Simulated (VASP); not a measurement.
# Where the states of SrIr₂ lie

SrIr₂ (space group Fd3̄m, No. 227); a = 7.649 Å. A PBEsol calculation by VASP (7 × 7 × 7 k-points). The cell was relaxed with PBEsol. Zero is the Fermi level.

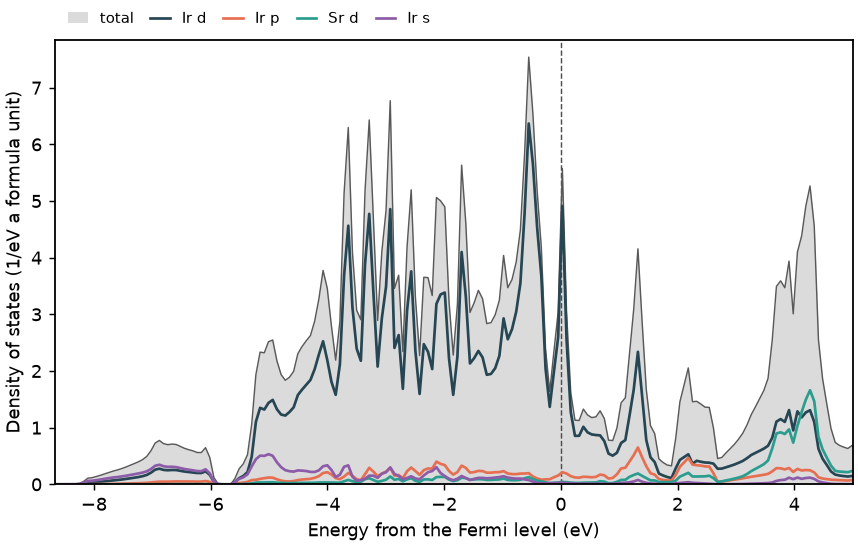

The density of states at the Fermi level is 5.0 per eV and formula unit; within 0.3 eV of it the states are mostly Ir d (about 85 %). The filled states reach without a break from zero down to about −5.6 eV and hold 19 electrons a formula unit; taken together they are mostly Ir d (about 70 %). Below them, between −8.2 and −5.9 eV, lie states for 1 electron: a mix of Ir s (45 %) and Ir d (35 %). The run's other 8 electrons a formula unit lie deeper. The curves by orbital and the shares of the total count only what lies inside spheres round the atoms; the rest lies between them. The run leaves out spin–orbit coupling, which for Ir splits and shifts bands noticeably.

Measured cost: 17 s on 4 MPI ranks of Intel Xeon Platinum 8375C at 2.90GHz (Ice Lake), shared host (VASP, SCF and DOS, PBEsol, SrIr2, 6 atoms, k-mesh 7×7×7, cutoff 400 eV).
